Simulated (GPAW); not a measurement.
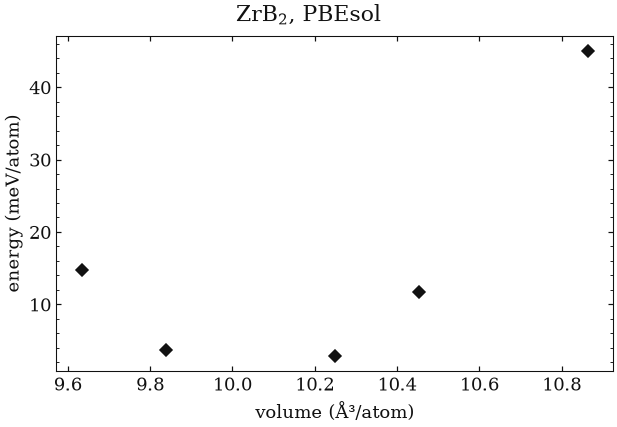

Plotted: energy against volume for ZrB₂, space group P6/mmm (No. 191).

Cell as given: a = 3.170 Å, b = 3.170 Å, c = 3.533 Å, α = 90.00°, β = 90.00°, γ = 120.00°; 3 atoms.

Method: PAW DFT in plane waves, on a grid or in atomic orbitals, no spin polarisation; energies at scaled volumes of the given cell, shape and fractions fixed, counted from the fit's minimum, third-order Birch-Murnaghan fit (GPAW 26.7.0). Level: PBEsol.

- k mesh: 10×10×8
- occupations: Fermi–Dirac
- smearing width: 0.05 eV
- potentials: PAW data sets made by gpaw setup for the functional
- wave cutoff: 800 eV
- program settings: basis pw

The points at volume 10.04 Å³/atom and 10.66 Å³/atom are left out of the plot. What values does the calculation give there?

```
volume (Å³/atom)  energy (meV/atom)
           10.04               0.01
           10.66              25.90
```

Note: shape and atomic fractions are frozen while scaling, which makes layered, chain and framework solids too stiff.

Timing: the PBEsol equation of state behind this (3 atoms in its input) took 3.7 min of wall time on one thread of Arm Neoverse V2. The host was shared, so the time is rough.
